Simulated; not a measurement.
# C₄H₁₁Ga: single points with varied inputs, part 2 of 2

Gaussian basis; the settings change from run to run. Earlier steps stand in the parts before.

## Step 6: wB97M-V/6-31G*

Set apart from the defaults: charge +1, multiplicity 2, high accuracy.

The input, in.yaml:

```yaml
crystal:
  periodic: [false, false, false]
  atoms:
    - {symbol: C, position_ang: [-0.629046, 0.279147, 2.704029]}
    - {symbol: C, position_ang: [0.108329, 0.089817, 1.383979]}
    - {symbol: Ga, position_ang: [-1.009928, 0.129885, -0.249989]}
    - {symbol: C, position_ang: [-0.202730, -0.120257, -2.040368]}
    - {symbol: C, position_ang: [1.305112, -0.342308, -2.063876]}
    - {symbol: H, position_ang: [0.048730, 0.248588, 3.563264]}
    - {symbol: H, position_ang: [-1.383622, -0.496740, 2.858910]}
    - {symbol: H, position_ang: [-1.153480, 1.237844, 2.738770]}
    - {symbol: H, position_ang: [0.885207, 0.855008, 1.260476]}
    - {symbol: H, position_ang: [0.655662, -0.861159, 1.377830]}
    - {symbol: H, position_ang: [-2.569720, 0.365687, -0.127374]}
    - {symbol: H, position_ang: [-0.725940, -0.958360, -2.516933]}
    - {symbol: H, position_ang: [-0.475709, 0.754220, -2.643764]}
    - {symbol: H, position_ang: [1.844999, 0.500755, -1.624191]}
    - {symbol: H, position_ang: [1.592182, -1.230973, -1.495157]}
    - {symbol: H, position_ang: [1.686954, -0.473852, -3.081306]}
basis:
  gaussian: {orbitals: "6-31G*"}
total_charge: 1
magnetization: {spin_polarized: true, initial_magnetization: 1}
hamiltonian: {xc: {name: wB97M-V}}
accuracy: high
```

Run with:

```console
$ dft run in.yaml --threads 4 --pin off --events-out ev --progress --plain --max-ram 11315MiB
```

The program printed (excerpt; [...] marks lines left out):

```text
Functional definition: wB97M-V
  name "wB97M-V"
  cite "Mardirossian & Head-Gordon, J. Chem. Phys. 144, 214110 (2016) doi:10.1063/1.4952647"
  cite "Becke, J. Chem. Phys. 107, 8554 (1997) doi:10.1063/1.475007"
  cite "Vydrov & Van Voorhis, J. Chem. Phys. 133, 244103 (2010) doi:10.1063/1.3521275"
  # Of w^i u^j: cxij and so on, Table III.
[...]
  gx(w, u) = 1 - cx + cx01*u + cx10*w
  gss(w, u) = css00 + css04*u^4 + css10*w + css20*w^2 + css43*w^4*u^3
  gos(w, u) = cos00 + cos10*w + (cos20 + cos21*u)*w^2 + (cos60 + cos61*u)*w^6
[...]
      + integral(e_c_pw_mod_opposite_spin*gos(b97_w_opposite, b97_u_opposite)) + vv10(b, c)
2791 factors; integrals over basis functions are off by at most 1.7e-8 eV
492 factors; integrals over basis functions are off by at most 2.0e-9 eV
[...]
mean field -56682.96486720 eV, -2083.0605377760 hartree, gradient 6.5e-8 eV, S^2 0.763070; 2 other end points of the search recorded, 0 dependent functions left out
reference -56682.96487325 eV, -2083.0605379983 hartree; 33, 32 occupied and 84, 85 virtual orbitals, 2791 factors
Total energy: -56682.96487325 eV, -2083.0605379983 hartree
```

It took 68 s on 4 threads of Arm Neoverse V1, shared host; peak memory 2 GiB.

⟨S²⟩ 0.763.

## Step 7: RPA/cc-pVTZ

This run has multiplicity 3, restricted open-shell orbitals, high accuracy.

in.yaml, as its differences from that of step 6:

```diff
@@ -20,6 +20,6 @@
 basis:
-  gaussian: {orbitals: "6-31G*"}
-total_charge: 1
-magnetization: {spin_polarized: true, initial_magnetization: 1}
-hamiltonian: {xc: {name: wB97M-V}}
+  gaussian: {orbitals: cc-pVTZ}
+magnetization: {spin_polarized: false, initial_magnetization: 2}
+hamiltonian: {xc: {name: HF}}
+correlation: {method: rpa}
 accuracy: high
```

Same command.

The program printed (excerpt; [...] marks lines left out):

```text
Functional definition: HF
  name "HF"
  cite "Fock, Z. Phys. 61, 126 (1930) doi:10.1007/BF01340294"
  parent pbe
[...]
5786 factors; integrals over basis functions are off by at most 5.0e-8 eV
[...]
mean field -56627.68069781 eV, -2081.0288820241 hartree, gradient 2.2e-8 eV, S^2 2.000000; 7 other end points of the search recorded, 0 dependent functions left out
[...]
13 core orbitals not correlated: weight in the atoms' cores, before any rotation towards them, 1.000 or more for the frozen orbitals, at most 0.000 for the correlated occupied ones
reference -56627.68069781 eV, -2081.0288820241 hartree; 21, 19 occupied and 283, 285 virtual orbitals, 5786 factors
Total energy: -56657.10844328 eV, -2082.1103317230 hartree
```

Run time: 3.5 min. Hardware: 4 threads of Arm Neoverse V1, shared host; peak memory 4 GiB.

## Step 8: BHLYP/STO-3G

This run has D3(BJ) dispersion, the search for lower states set to light.

in.yaml, as its differences from that of step 7:

```diff
@@ -20,6 +20,5 @@
 basis:
-  gaussian: {orbitals: cc-pVTZ}
-magnetization: {spin_polarized: false, initial_magnetization: 2}
-hamiltonian: {xc: {name: HF}}
-correlation: {method: rpa}
-accuracy: high
+  gaussian: {orbitals: STO-3G}
+hamiltonian: {xc: {name: BHLYP}, dispersion: d3bj}
+scf: {lower_state_search: light}
+output: {forces: true}
```

The command is unchanged.

The program printed (excerpt; [...] marks lines left out):

```text
Functional definition: BHLYP
  name "BHLYP"
  cite "Becke, J. Chem. Phys. 98, 1372 (1993) doi:10.1063/1.464304"
  cite "Becke, Phys. Rev. A 38, 3098 (1988) doi:10.1103/PhysRevA.38.3098"
  cite "Lee, Yang & Parr, Phys. Rev. B 37, 785 (1988) doi:10.1103/PhysRevB.37.785"
[...]
620 factors; integrals over basis functions are off by at most 8.7e-5 eV
[...]
mean field -56036.62003962 eV, -2059.3078034708 hartree, gradient 7.7e-6 eV, S^2 0.000000; 6 other end points of the search recorded, 0 dependent functions left out
[...]
reference -56036.62020049 eV, -2059.3078093828 hartree; 33, 33 occupied and 16, 16 virtual orbitals, 620 factors
Total energy: -56037.04369515 eV, -2059.3233725242 hartree
Atom 0 at    -0.629046     0.279147     2.704029 Å, force    -0.452362     0.089437     0.788155 eV/Å
[...]
Atom 6 at    -1.383622    -0.496740     2.858910 Å, force     0.086008    -0.005312    -0.067621 eV/Å
Atom 7 at    -1.153480     1.237844     2.738770 Å, force     0.078645    -0.017238    -0.051302 eV/Å
Atom 8 at     0.885207     0.855008     1.260476 Å, force    -0.126650    -0.061853     0.226383 eV/Å
Atom 9 at     0.655662    -0.861159     1.377830 Å, force    -0.153196     0.150555     0.179376 eV/Å
Atom 10 at    -2.569720     0.365687    -0.127374 Å, force     2.907476    -0.456441    -0.243556 eV/Å
Atom 11 at    -0.725940    -0.958360    -2.516933 Å, force     0.201255     0.010196     0.050002 eV/Å
Atom 12 at    -0.475709     0.754220    -2.643764 Å, force     0.285018    -0.177331     0.001013 eV/Å
Atom 13 at     1.844999     0.500755    -1.624191 Å, force    -0.113102    -0.000989    -0.028617 eV/Å
Atom 14 at     1.592182    -1.230973    -1.495157 Å, force    -0.097143     0.024388    -0.024459 eV/Å
Atom 15 at     1.686954    -0.473852    -3.081306 Å, force    -0.096579     0.013846    -0.000393 eV/Å
Dipole moment:     0.025866    -0.011635    -0.033307 e Å
```

It took 4.1 s on 4 threads of Arm Neoverse V1, shared host.

Largest force 2.988 eV/Å, dipole 0.21 D.

## Step 9: PBE0-DH/def2-SVP

Options: charge -1, multiplicity 2.

in.yaml, as its differences from that of step 8:

```diff
@@ -20,5 +20,5 @@
 basis:
-  gaussian: {orbitals: STO-3G}
-hamiltonian: {xc: {name: BHLYP}, dispersion: d3bj}
-scf: {lower_state_search: light}
-output: {forces: true}
+  gaussian: {orbitals: def2-SVP}
+total_charge: -1
+magnetization: {spin_polarized: true, initial_magnetization: 1}
+hamiltonian: {xc: {name: PBE0-DH}}
```

The command is unchanged.

The program printed (excerpt; [...] marks lines left out):

```text
Functional definition: PBE0-DH
  name "PBE0-DH"
  cite "Brémond & Adamo, J. Chem. Phys. 135, 024106 (2011) doi:10.1063/1.3604569"
  cite "Perdew, Burke & Ernzerhof, Phys. Rev. Lett. 77, 3865 (1996) doi:10.1103/PhysRevLett.77.3865"
[...]
1474 factors; integrals over basis functions are off by at most 1.6e-3 eV
[...]
mean field -56676.05602296 eV, -2082.8066424333 hartree, gradient 3.8e-6 eV, S^2 0.756781; 0 other end points of the search recorded, 0 dependent functions left out
13 core orbitals not correlated: weight in the atoms' cores, before any rotation towards them, 1.000 or more for the frozen orbitals, at most 0.000 for the correlated occupied ones
reference -56676.05604464 eV, -2082.8066432300 hartree; 21, 20 occupied and 109, 110 virtual orbitals, 1474 factors
second order -27.45730982 eV of doubles, -0.00000000 eV of singles
Total energy: -56679.48820837 eV, -2082.9327729206 hartree
```

Run time: 4.6 s. Hardware: 4 threads of Arm Neoverse V1, shared host; peak memory 0.51 GiB.

⟨S²⟩ 0.757.

## Step 10: RPBE/STO-3G

Set apart from the defaults: charge -1, multiplicity 2, a grid of angular degree 11.

in.yaml, as its differences from that of step 9:

```diff
@@ -20,5 +20,6 @@
 basis:
-  gaussian: {orbitals: def2-SVP}
+  gaussian: {orbitals: STO-3G, final_grid: {core_spheres: 5, valence_spheres: 4, degree: 11}}
 total_charge: -1
 magnetization: {spin_polarized: true, initial_magnetization: 1}
-hamiltonian: {xc: {name: PBE0-DH}}
+hamiltonian: {xc: {name: RPBE}}
+output: {forces: true}
```

The command is unchanged.

The program printed (excerpt; [...] marks lines left out):

```text
Functional definition: RPBE
  name "RPBE"
  cite "Hammer, Hansen & Nørskov, Phys. Rev. B 59, 7413 (1999) doi:10.1103/PhysRevB.59.7413"
  cite "Perdew, Burke & Ernzerhof, Phys. Rev. Lett. 77, 3865 (1996) doi:10.1103/PhysRevLett.77.3865"
[...]
622 factors; integrals over basis functions are off by at most 8.1e-5 eV
[...]
mean field -56034.40616887 eV, -2059.2264452214 hartree, gradient 2.8e-6 eV, S^2 0.751378; 10 other end points of the search recorded, 0 dependent functions left out
[...]
reference -56034.40624408 eV, -2059.2264479853 hartree; 34, 33 occupied and 15, 16 virtual orbitals, 622 factors
Total energy: -56034.40624408 eV, -2059.2264479853 hartree
Atom 0 at    -0.629046     0.279147     2.704029 Å, force    -0.011461     0.017722     0.525165 eV/Å
Atom 1 at     0.108329     0.089817     1.383979 Å, force    -1.090936    -0.020470    -3.000822 eV/Å
[...]
Atom 6 at    -1.383622    -0.496740     2.858910 Å, force    -0.454013    -0.471481     0.066803 eV/Å
Atom 7 at    -1.153480     1.237844     2.738770 Å, force    -0.304495     0.583790    -0.001677 eV/Å
Atom 8 at     0.885207     0.855008     1.260476 Å, force     0.269532     0.377581     0.292046 eV/Å
Atom 9 at     0.655662    -0.861159     1.377830 Å, force     0.155590    -0.406325     0.338823 eV/Å
Atom 10 at    -2.569720     0.365687    -0.127374 Å, force     2.749760    -0.410873    -0.132793 eV/Å
Atom 11 at    -0.725940    -0.958360    -2.516933 Å, force     0.088338    -0.513920    -0.542731 eV/Å
Atom 12 at    -0.475709     0.754220    -2.643764 Å, force     0.222217     0.383232    -0.606000 eV/Å
Atom 13 at     1.844999     0.500755    -1.624191 Å, force     0.374037     0.511510     0.237056 eV/Å
Atom 14 at     1.592182    -1.230973    -1.495157 Å, force     0.214136    -0.554767     0.315659 eV/Å
Atom 15 at     1.686954    -0.473852    -3.081306 Å, force     0.389314    -0.111217    -0.732538 eV/Å
Dipole moment:     0.410252    -0.054456     0.084519 e Å
```

Wall time 5 s (4 threads of Arm Neoverse V1, shared host).

Largest force 3.499 eV/Å, ⟨S²⟩ 0.751.

## Step 11: All runs side by side

```
            level  charge  multiplicity              geometry  functions  energy (eV)     time
    PBEsol/6-31G*       0             1               relaxed        117   -56624.724    2.8 s
r2SCAN0/def2-TZVP       1             2                shaken        238   -56691.894     54 s
B97M-V/cc-pVTZ-DK       0             1  shaken, point charge        317   -57211.129     18 s
    B97M-V/STO-3G       0             1                shaken         49   -56033.697     15 s
   wB97M-V/6-31G*       1             2               relaxed        117   -56682.965     68 s
      RPA/cc-pVTZ       0             3               relaxed        317   -56657.108  3.5 min
     BHLYP/STO-3G       0             1               relaxed         49   -56037.044    4.1 s
 PBE0-DH/def2-SVP      -1             2               relaxed        143   -56679.488    4.6 s
      RPBE/STO-3G      -1             2               relaxed         49   -56034.406      5 s
```

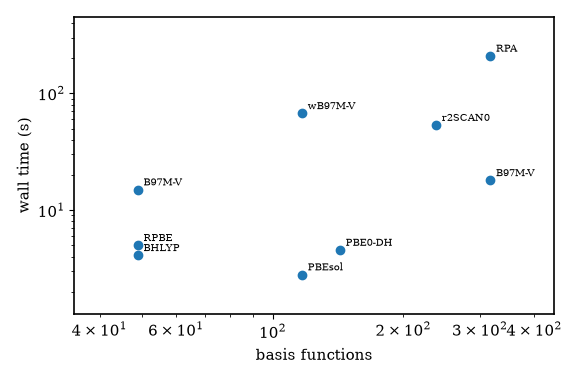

Wall time against the number of basis functions (shared host).

## Step 12: Results

The summary covers parts 1 to 2.

| quantity | value |
| --- | --- |
| runs | 9 |
| quickest | PBEsol/6-31G*, 2.8 s |
| slowest | RPA/cc-pVTZ, 3.5 min |
| spread of total energies, same state and geometry | 587.7 eV |
| dipole, same state and geometry | 0.21 to 0.80 D |

What this shows: RPA/cc-pVTZ took 75 times as long as PBEsol/6-31G*. The jobs differ in tasks and options as well as level. The totals spread over 588 eV; they can't be compared across methods or bases. At the PBE0-D4/def2-TZVP geometry and in the same state, the sound runs without point charges leave forces up to 2.99 eV/Å (BHLYP/STO-3G), against 5.2 eV/Å where the atoms were moved.
